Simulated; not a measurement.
# Hf: fixed spin moment

Does Hf want a moment, and how stiff is it? The total moment is held at a row of values. Methods of the runs shown: LAPW and crystal datasets. Companion runs by PAW are cited.

This is Hf in the bcc structure; at room conditions it is hcp.

Program: an electronic-structure code. Level of theory: DFT PBEsol, with the methods named in each step. These are calculated values, not measurements.

## Step 1: The structure to begin with

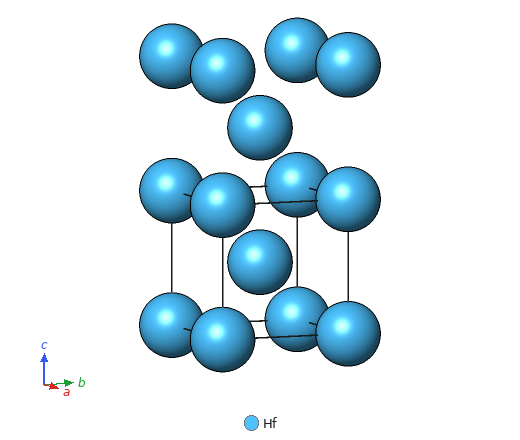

The starting structure, seen slightly off an axis (hafnium blue). 1×1×2 cells are drawn. Atoms on the faces are drawn again on the opposite ones. The cell drawn here is the conventional one.

Coordinates:

```
CELL_PARAMETERS angstrom
-1.80500 1.80500 1.80500
1.80500 -1.80500 1.80500
1.80500 1.80500 -1.80500
ATOMIC_POSITIONS crystal
Hf 0.00000 0.00000 0.00000
```

## Step 2: Free moments, LAPW

input.yaml

```yaml
crystal:
  lattice:
    - [-1.805, 1.805, 1.805]
    - [1.805, -1.805, 1.805]
    - [1.805, 1.805, -1.805]
  atoms:
    - { symbol: Hf, position: [0.0, 0.0, 0.0], spin: 0.6 }
magnetization:
  spin_polarized: true
kpoints:
  mp_grid: { grid: [13, 13, 13] }
scf:
  occupations: { method: fermi_dirac, width: 0.05 }
  lower_state_search: "off"
hamiltonian:
  xc: pbesol
  pseudopotentials: { kind: all_electron, lapw: { basis_error: 0.001 } }
output:
  forces: true
  stress: true
  eigenvalues: false
  populations: true
  dos: { projected: true, de: 0.1, e_range: [-8, 5] }
```

The run is started by

```console
dft run input.yaml --threads 1 --pin off --max-ram 3072MiB --backend cpu --events-out ev --progress --plain --runs-dir out
```

Standard output (excerpt; [...] marks lines left out):

```text
settings of this run that can trade accuracy for cost: output.eigenvalues: false. Do not mix this run's numbers with those of runs without the same settings; the input reference describes each key
Hf: projections on atomic orbitals take those of the free atom 1s2 2s2 2p6 3s2 3p6 3d10 4s2 4p6 4d10 4f14 5s2 5p6 5d2 6s2, of charge +0.00 (hamiltonian.pseudopotentials.projection_atoms)
LAPW: plane waves up to 7.483 Å⁻¹, error target 1.0e-3 eV per atom; small_component_spin mean_spin; Hf in spheres of 1.563 Å, 36 of its electrons in bands, Dirac shells []
[...]
Pseudopotentials: kind: all_electron
Pseudopotential: Hf, LAPW, valence charge 36, Koelling and Harmon's equation, gaussian nucleus
Functional definition: PBEsol
[...]
Crystal: 1 atoms, lattice volume = 23.523 Å³
Basis set: ecut = 213.3244462932382 eV, 177 PW (Γ), exchange–correlation at level 2
Bands: 23, of which v1, the nominal top of the filled ones, is band 18 counted from 1 (17 counted from 0)
Symmetry: 48 space group operations
Space group: Im-3m (ITA 229), of the structure as read, at distance tolerance 2.9e-5 Å
Magnetic group: BNS 229.140 (UNI 1642), of the structure as read, at distance tolerance 2.9e-5 Å
k-points: 84 of 2197
[...]
Starting moments: Σ|m| = 0.6 μB on 1 of 1 site
[...]
SCF iter   1: F=—  HF=-410126.806097 eV  |F-HF|=—  |Δ(HF+E_count)|=         —  Δρ=1.34e-2 (↑1.34e-2 ↓8.54e-3)  dr2=8.46e-2  dr2_m=5.87e-3  M=0.397 μB ∫|m|=0.402 μB  β_m=0.30  ethr=2.34e-4  ⟨swp⟩=2.9  Hψ=24376  notcnv=0
[...]
SCF iter  20: F=-410126.704275 eV  HF=-410126.704275 eV  |F-HF|=5.82e-10  |Δ(HF+E_count)|=  2.91e-10  Δρ=8.70e-8 (↑8.70e-8 ↓7.71e-8)  dr2=5.90e-12  dr2_m=1.33e-13  M=-0.000 μB ∫|m|=0.000 μB  ethr=2.79e-12 (applied; sched 1.00e-12)  ⟨swp⟩=2.0  Hψ=11358  notcnv=0
WARN: the starting moments were not kept: the SCF closed with an absolute magnetisation of 2.9e-6 μB, where they sum to 0.6 μB in size (1 site). That is at most 0.1 of that sum. Measured as dr2_m measures the in/out step, that magnetisation stands 8.4e-13 eV from none, at or under the [...]
SCF converged after 20 iterations
Magnetization: -0.0000 μB (18.0000 up, 18.0000 down)
Absolute magnetization: 0.0000 μB (∫|ρ↑−ρ↓|)
Spin contamination: 0.0000 ħ² per cell (⟨S²⟩ above its minimum at these occupations)
Per-site moments (μB) at R_I (Å): [(-2.1072810199029846e-6, 1.5631758305377688)]
Free energy (F): -410126.704275 eV
[...]
E sigma→0 (E₀):  -410126.695499 eV
Entropy (-TS):   -0.017551 eV (-17.551 meV/atom)
Fermi energy:    18.636283 eV
[...]
--- Forces (eV/Å), atoms counted from 1 ---
  atom   1  Hf    -0.00000000    -0.00000000    -0.00000000
[...]
--- Stress (GPa, compression-positive) ---
       -8.937581       0.000000      -0.000000
        0.000000      -8.937581       0.000000
       -0.000000       0.000000      -8.937581
  P = ⅓ Tr σ = -8.9376 GPa (-89.376 kbar)
--- Band table (eV; the first three rows and the last of 168) ---
[... band rows left out ...]
[...]
--- Löwdin populations: 1 site ---
  site symbol       q [e]    m [muB]
     0     Hf     71.9260    -0.0000
  spilling = 0.001027 (of n_electrons = 72.000000)
settings of this run that can trade accuracy for cost: output.eigenvalues: false. Do not mix this run's numbers with those of runs without the same settings; the input reference describes each key
```

It took 42 s on 1 thread of Arm Neoverse V1, shared host; peak memory 0.38 GiB.

In short: total moment 0.00 μB; site moments Hf 0.00 μB; pressure -8.94 GPa; no gap.

States per cell, counted by energy window (eV from the Fermi level, on a grid of 0.10 eV):

| from | to | total | Hf 5d | Hf 6s |
| --- | --- | --- | --- | --- |
| -7 | -6 | 0.04 | 0.00 | 0.04 |
| -6 | -5 | 0.12 | 0.01 | 0.10 |
| -5 | -4 | 0.20 | 0.04 | 0.16 |
| -4 | -3 | 0.42 | 0.19 | 0.21 |
| -3 | -2 | 0.72 | 0.51 | 0.19 |
| -2 | -1 | 0.72 | 0.64 | 0.06 |
| -1 | 0 | 1.68 | 1.57 | 0.03 |
| 0 | 1 | 1.59 | 1.35 | 0.10 |
| 1 | 2 | 0.43 | 0.41 | 0.01 |
| 2 | 3 | 0.70 | 0.65 | 0.02 |

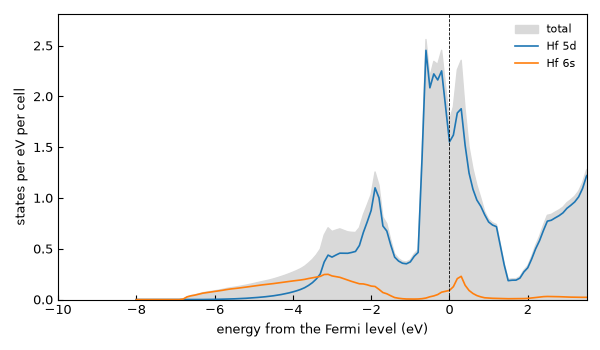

Density of states, total and projected.

## Step 3: No spin polarisation, LAPW

Edit input.yaml of step 2 so:

```diff
@@ -6,5 +6,3 @@
   atoms:
-    - { symbol: Hf, position: [0.0, 0.0, 0.0], spin: 0.6 }
-magnetization:
-  spin_polarized: true
+    - { symbol: Hf, position: [0.0, 0.0, 0.0] }
 kpoints:
```

The run is started by

```console
dft run input.yaml --threads 1 --pin off --max-ram 3072MiB --backend cpu --events-out ev --progress --plain --runs-dir out
```

Standard output (excerpt; [...] marks lines left out):

```text
settings of this run that can trade accuracy for cost: output.eigenvalues: false. Do not mix this run's numbers with those of runs without the same settings; the input reference describes each key
Hf: projections on atomic orbitals take those of the free atom 1s2 2s2 2p6 3s2 3p6 3d10 4s2 4p6 4d10 4f14 5s2 5p6 5d2 6s2, of charge +0.00 (hamiltonian.pseudopotentials.projection_atoms)
LAPW: plane waves up to 7.483 Å⁻¹, error target 1.0e-3 eV per atom; small_component_spin mean_spin; Hf in spheres of 1.563 Å, 36 of its electrons in bands, Dirac shells []
[...]
[... 3 set-up lines as earlier in the session ...]
[...]
Crystal: 1 atoms, lattice volume = 23.523 Å³
Basis set: ecut = 213.3244462932382 eV, 177 PW (Γ), exchange–correlation at level 2
[...]
SCF converged after 8 iterations
Free energy (F): -410126.704275 eV
[...]
E sigma→0 (E₀):  -410126.695499 eV
Entropy (-TS):   -0.017551 eV (-17.551 meV/atom)
Fermi energy:    18.636268 eV
[...]
--- Forces (eV/Å), atoms counted from 1 ---
  atom   1  Hf     0.00000000     0.00000000     0.00000000
[...]
--- Stress (GPa, compression-positive) ---
       -8.937754      -0.000000      -0.000000
       -0.000000      -8.937754      -0.000000
       -0.000000      -0.000000      -8.937754
  P = ⅓ Tr σ = -8.9378 GPa (-89.378 kbar)
--- Band table (eV; the first three rows and the last of 84) ---
[... band rows left out ...]
[...]
--- Löwdin populations: 1 site ---
  site symbol       q [e]
     0     Hf     71.9260
  spilling = 0.001027 (of n_electrons = 72.000000)
settings of this run that can trade accuracy for cost: output.eigenvalues: false. Do not mix this run's numbers with those of runs without the same settings; the input reference describes each key
```

Run time: 13 s. Hardware: 1 thread of Arm Neoverse V1, shared host; peak memory 0.28 GiB.

Result: pressure -8.94 GPa; no gap.

States per cell in windows of 1 eV (zero at the Fermi level; grid of 0.10 eV, so sharp peaks spill over the borders):

| from | to | total | Hf 5d | Hf 6s |
| --- | --- | --- | --- | --- |
| -7 | -6 | 0.04 | 0.00 | 0.04 |
| -6 | -5 | 0.12 | 0.01 | 0.10 |
| -5 | -4 | 0.20 | 0.04 | 0.16 |
| -4 | -3 | 0.42 | 0.19 | 0.21 |
| -3 | -2 | 0.72 | 0.51 | 0.19 |
| -2 | -1 | 0.72 | 0.64 | 0.06 |
| -1 | 0 | 1.68 | 1.57 | 0.03 |
| 0 | 1 | 1.59 | 1.35 | 0.10 |
| 1 | 2 | 0.43 | 0.41 | 0.01 |
| 2 | 3 | 0.70 | 0.65 | 0.02 |

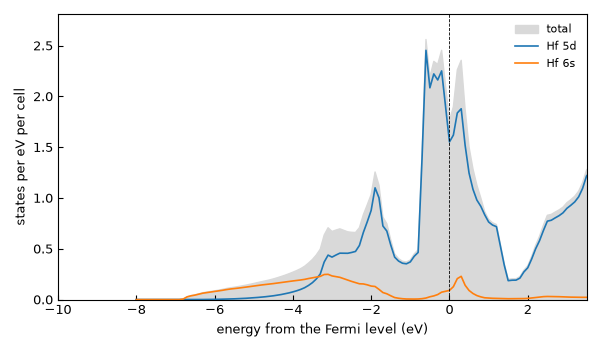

Density of states, total and projected.

## Step 4: Total moment held at 0 μB, LAPW

Edit input.yaml of step 3 so:

```diff
@@ -7,2 +7,6 @@
     - { symbol: Hf, position: [0.0, 0.0, 0.0] }
+magnetization:
+  spin_polarized: true
+  initial_magnetization: 0.0
+  spin_locking: { lock_magnetization: hard }
 kpoints:
@@ -19,3 +23 @@
   eigenvalues: false
-  populations: true
-  dos: { projected: true, de: 0.1, e_range: [-8, 5] }
```

The run is started by

```console
dft run input.yaml --threads 1 --pin off --max-ram 3072MiB --backend cpu --events-out ev --progress --plain --runs-dir out
```

Standard output (excerpt; [...] marks lines left out):

```text
settings of this run that can trade accuracy for cost: output.eigenvalues: false. Do not mix this run's numbers with those of runs without the same settings; the input reference describes each key
LAPW: plane waves up to 7.483 Å⁻¹, error target 1.0e-3 eV per atom; small_component_spin mean_spin; Hf in spheres of 1.563 Å, 36 of its electrons in bands, Dirac shells []
[...]
[... 3 set-up lines as earlier in the session ...]
[...]
Crystal: 1 atoms, lattice volume = 23.523 Å³
Basis set: ecut = 213.3244462932382 eV, 177 PW (Γ), exchange–correlation at level 2
Bands: 22, of which v1, the nominal top of the filled ones, is band 18 counted from 1 (17 counted from 0)
[... 1 set-up line as earlier in the session ...]
[...]
Magnetization: 0.0000 μB (18.0000 up, 18.0000 down)
Absolute magnetization: 0.0000 μB (∫|ρ↑−ρ↓|)
Spin contamination: 0.0000 ħ² per cell (⟨S²⟩ above its minimum at these occupations)
Per-site moments (μB) at R_I (Å): [(0.0, 1.5631758305377688)]
Free energy (F): -410126.704275 eV
[...]
E sigma→0 (E₀):  -410126.695499 eV
Entropy (-TS):   -0.017551 eV (-17.551 meV/atom)
Fermi energy:    18.636270 (↑ 18.636270, ↓ 18.636270) eV
[...]
--- Forces (eV/Å), atoms counted from 1 ---
  atom   1  Hf    -0.00000000    -0.00000000    -0.00000000
[...]
--- Stress (GPa, compression-positive) ---
       -8.937743       0.000000       0.000000
        0.000000      -8.937743       0.000000
        0.000000       0.000000      -8.937743
  P = ⅓ Tr σ = -8.9377 GPa (-89.377 kbar)
settings of this run that can trade accuracy for cost: output.eigenvalues: false. Do not mix this run's numbers with those of runs without the same settings; the input reference describes each key
```

Run time: 13 s. Hardware: 1 thread of Arm Neoverse V1, shared host; peak memory 0.35 GiB.

Read from it: total moment 0.00 μB; site moments Hf 0.00 μB; pressure -8.94 GPa.

## Step 5: Total moment held at 0 μB, crystal datasets

Edit input.yaml of step 4 so:

```diff
@@ -18,3 +18,3 @@
   xc: pbesol
-  pseudopotentials: { kind: all_electron, lapw: { basis_error: 0.001 } }
+  pseudopotentials: { kind: all_electron, datasets: crystal }
 output:
```

The run is started by

```console
dft run input.yaml --threads 1 --pin off --max-ram 3072MiB --backend cpu --events-out ev --progress --plain --runs-dir out
```

Standard output (excerpt; [...] marks lines left out):

```text
settings of this run that can trade accuracy for cost: output.eigenvalues: false. Do not mix this run's numbers with those of runs without the same settings; the input reference describes each key
[...]
band count auto-derived: 18 (N_el = 26.0; filled up to band 13; 17 by the electrons, moments and atoms)
[...]
[... 1 set-up line as earlier in the session ...]
Pseudopotential: Hf, paw, valence charge 26, recommended cutoff 400 eV (normal), Koelling and Harmon's equation, gaussian nucleus
[... 1 set-up line as earlier in the session ...]
[...]
Crystal: 1 atoms, lattice volume = 23.523 Å³
Basis set: ecut = 400 eV, 429 PW (Γ), exchange–correlation on 48×48×48 points (8 copies of the dense FFT grid, shifted against one another)
Bands: 18, of which v1, the nominal top of the filled ones, is band 13 counted from 1 (12 counted from 0)
[... 1 set-up line as earlier in the session ...]
[...]
Past the cutoffs: a stress includes 0.0002 GPa for waves and charges beyond them, in addition to the slope of what the spheres take
In the spheres:  the bands' charges fall short by 3.1e-8 e at most (sound up to 1e-3)
Fermi energy:    18.636270 (↑ 18.636270, ↓ 18.636270) eV
[...]
  The terms above E_closure are by the made datasets' own strengths, without shells solved beside the bands.
--- Forces (eV/Å), atoms counted from 1 ---
  atom   1  Hf    -0.00000000     0.00000000     0.00000000
[...]
--- Stress (GPa, compression-positive) ---
       -8.939799      -0.000000       0.000000
       -0.000000      -8.939799      -0.000000
        0.000000      -0.000000      -8.939799
  P = ⅓ Tr σ = -8.9398 GPa (-89.398 kbar)
settings of this run that can trade accuracy for cost: output.eigenvalues: false. Do not mix this run's numbers with those of runs without the same settings; the input reference describes each key
```

Run time: 12 s. Hardware: 1 thread of Arm Neoverse V1, shared host; peak memory 0.51 GiB.

In short: total moment 0.00 μB; site moments Hf 0.00 μB; pressure -8.94 GPa.

## Step 6: Total moment held at 0.2 μB, LAPW

input.yaml

```yaml
crystal:
  lattice:
    - [-1.805, 1.805, 1.805]
    - [1.805, -1.805, 1.805]
    - [1.805, 1.805, -1.805]
  atoms:
    - { symbol: Hf, position: [0.0, 0.0, 0.0], spin: 0.2 }
magnetization:
  spin_polarized: true
  initial_magnetization: 0.2
  spin_locking: { lock_magnetization: hard }
kpoints:
  mp_grid: { grid: [13, 13, 13] }
scf:
  occupations: { method: fermi_dirac, width: 0.05 }
  lower_state_search: "off"
hamiltonian:
  xc: pbesol
  pseudopotentials: { kind: all_electron, lapw: { basis_error: 0.001 } }
output:
  forces: true
  stress: true
  eigenvalues: false
```

The run is started by

```console
dft run input.yaml --threads 1 --pin off --max-ram 3072MiB --backend cpu --events-out ev --progress --plain --runs-dir out
```

Standard output (excerpt; [...] marks lines left out):

```text
settings of this run that can trade accuracy for cost: output.eigenvalues: false. Do not mix this run's numbers with those of runs without the same settings; the input reference describes each key
LAPW: plane waves up to 7.483 Å⁻¹, error target 1.0e-3 eV per atom; small_component_spin mean_spin; Hf in spheres of 1.563 Å, 36 of its electrons in bands, Dirac shells []
[...]
[... 3 set-up lines as earlier in the session ...]
[...]
Crystal: 1 atoms, lattice volume = 23.523 Å³
Basis set: ecut = 213.3244462932382 eV, 177 PW (Γ), exchange–correlation at level 2
Bands: 23, of which v1, the nominal top of the filled ones, is band 18 counted from 1 (17 counted from 0)
[... 1 set-up line as earlier in the session ...]
[...]
Magnetization: 0.2000 μB (18.1000 up, 17.9000 down)
Absolute magnetization: 0.2006 μB (∫|ρ↑−ρ↓|)
Spin contamination: 0.0000 ħ² per cell (⟨S²⟩ above its minimum at these occupations)
Per-site moments (μB) at R_I (Å): [(0.1491937154685914, 1.5631758305377688)]
Free energy (F): -410126.701836 eV
[...]
E sigma→0 (E₀):  -410126.693011 eV
Entropy (-TS):   -0.017650 eV (-17.650 meV/atom)
Fermi energy:    18.645858 (↑ 18.670535, ↓ 18.621181) eV
[...]
--- Forces (eV/Å), atoms counted from 1 ---
  atom   1  Hf     0.00000000    -0.00000000     0.00000000
[...]
--- Stress (GPa, compression-positive) ---
       -8.868103      -0.000000       0.000000
       -0.000000      -8.868103       0.000000
        0.000000       0.000000      -8.868103
  P = ⅓ Tr σ = -8.8681 GPa (-88.681 kbar)
settings of this run that can trade accuracy for cost: output.eigenvalues: false. Do not mix this run's numbers with those of runs without the same settings; the input reference describes each key
```

Wall time 22 s (1 thread of Arm Neoverse V1, shared host); peak memory 0.37 GiB.

Read from it: total moment 0.20 μB; site moments Hf 0.15 μB; pressure -8.87 GPa.

## Step 7: Total moment held at 0.6 μB, LAPW

Edit input.yaml of step 6 so:

```diff
@@ -6,6 +6,6 @@
   atoms:
-    - { symbol: Hf, position: [0.0, 0.0, 0.0], spin: 0.2 }
+    - { symbol: Hf, position: [0.0, 0.0, 0.0], spin: 0.6 }
 magnetization:
   spin_polarized: true
-  initial_magnetization: 0.2
+  initial_magnetization: 0.6
   spin_locking: { lock_magnetization: hard }
```

The run is started by

```console
dft run input.yaml --threads 1 --pin off --max-ram 3072MiB --backend cpu --events-out ev --progress --plain --runs-dir out
```

Standard output (excerpt; [...] marks lines left out):

```text
settings of this run that can trade accuracy for cost: output.eigenvalues: false. Do not mix this run's numbers with those of runs without the same settings; the input reference describes each key
LAPW: plane waves up to 7.483 Å⁻¹, error target 1.0e-3 eV per atom; small_component_spin mean_spin; Hf in spheres of 1.563 Å, 36 of its electrons in bands, Dirac shells []
[...]
[... 3 set-up lines as earlier in the session ...]
[...]
Crystal: 1 atoms, lattice volume = 23.523 Å³
Basis set: ecut = 213.3244462932382 eV, 177 PW (Γ), exchange–correlation at level 2
Bands: 23, of which v1, the nominal top of the filled ones, is band 18 counted from 1 (17 counted from 0)
[... 1 set-up line as earlier in the session ...]
[...]
Magnetization: 0.6000 μB (18.3000 up, 17.7000 down)
Absolute magnetization: 0.6019 μB (∫|ρ↑−ρ↓|)
Spin contamination: 0.0002 ħ² per cell (⟨S²⟩ above its minimum at these occupations)
Per-site moments (μB) at R_I (Å): [(0.4475846659567537, 1.5631758305377688)]
Free energy (F): -410126.682792 eV
[...]
E sigma→0 (E₀):  -410126.674050 eV
Entropy (-TS):   -0.017485 eV (-17.485 meV/atom)
Fermi energy:    18.651665 (↑ 18.722784, ↓ 18.580547) eV
[...]
--- Forces (eV/Å), atoms counted from 1 ---
  atom   1  Hf     0.00000000    -0.00000000     0.00000000
[...]
--- Stress (GPa, compression-positive) ---
       -8.326961       0.000000      -0.000000
        0.000000      -8.326961       0.000000
       -0.000000       0.000000      -8.326961
  P = ⅓ Tr σ = -8.3270 GPa (-83.270 kbar)
settings of this run that can trade accuracy for cost: output.eigenvalues: false. Do not mix this run's numbers with those of runs without the same settings; the input reference describes each key
```

Run time: 23 s. Hardware: 1 thread of Arm Neoverse V1, shared host; peak memory 0.36 GiB.

In short: total moment 0.60 μB; site moments Hf 0.45 μB; pressure -8.33 GPa.

## Step 8: Total moment held at 0.9 μB, LAPW

Edit input.yaml of step 7 so:

```diff
@@ -6,6 +6,6 @@
   atoms:
-    - { symbol: Hf, position: [0.0, 0.0, 0.0], spin: 0.6 }
+    - { symbol: Hf, position: [0.0, 0.0, 0.0], spin: 0.9 }
 magnetization:
   spin_polarized: true
-  initial_magnetization: 0.6
+  initial_magnetization: 0.9
   spin_locking: { lock_magnetization: hard }
```

The run is started by

```console
dft run input.yaml --threads 1 --pin off --max-ram 3072MiB --backend cpu --events-out ev --progress --plain --runs-dir out
```

Standard output (excerpt; [...] marks lines left out):

```text
settings of this run that can trade accuracy for cost: output.eigenvalues: false. Do not mix this run's numbers with those of runs without the same settings; the input reference describes each key
LAPW: plane waves up to 7.483 Å⁻¹, error target 1.0e-3 eV per atom; small_component_spin mean_spin; Hf in spheres of 1.563 Å, 36 of its electrons in bands, Dirac shells []
[...]
[... 3 set-up lines as earlier in the session ...]
[...]
Crystal: 1 atoms, lattice volume = 23.523 Å³
Basis set: ecut = 213.3244462932382 eV, 177 PW (Γ), exchange–correlation at level 2
Bands: 23, of which v1, the nominal top of the filled ones, is band 18 counted from 1 (17 counted from 0)
[... 1 set-up line as earlier in the session ...]
[...]
Magnetization: 0.9000 μB (18.4500 up, 17.5500 down)
Absolute magnetization: 0.9030 μB (∫|ρ↑−ρ↓|)
Spin contamination: 0.0005 ħ² per cell (⟨S²⟩ above its minimum at these occupations)
Per-site moments (μB) at R_I (Å): [(0.6765202547668778, 1.5631758305377688)]
Free energy (F): -410126.655770 eV
[...]
E sigma→0 (E₀):  -410126.648249 eV
Entropy (-TS):   -0.015041 eV (-15.041 meV/atom)
Fermi energy:    18.669027 (↑ 18.783643, ↓ 18.554410) eV
[...]
--- Forces (eV/Å), atoms counted from 1 ---
  atom   1  Hf    -0.00000000    -0.00000000    -0.00000000
[...]
--- Stress (GPa, compression-positive) ---
       -7.518640      -0.000000      -0.000000
       -0.000000      -7.518640       0.000000
       -0.000000       0.000000      -7.518640
  P = ⅓ Tr σ = -7.5186 GPa (-75.186 kbar)
settings of this run that can trade accuracy for cost: output.eigenvalues: false. Do not mix this run's numbers with those of runs without the same settings; the input reference describes each key
```

Wall time 20 s (1 thread of Arm Neoverse V1, shared host); peak memory 0.37 GiB.

Read from it: total moment 0.90 μB; site moments Hf 0.68 μB; pressure -7.52 GPa.

[end of part 1 of 2]
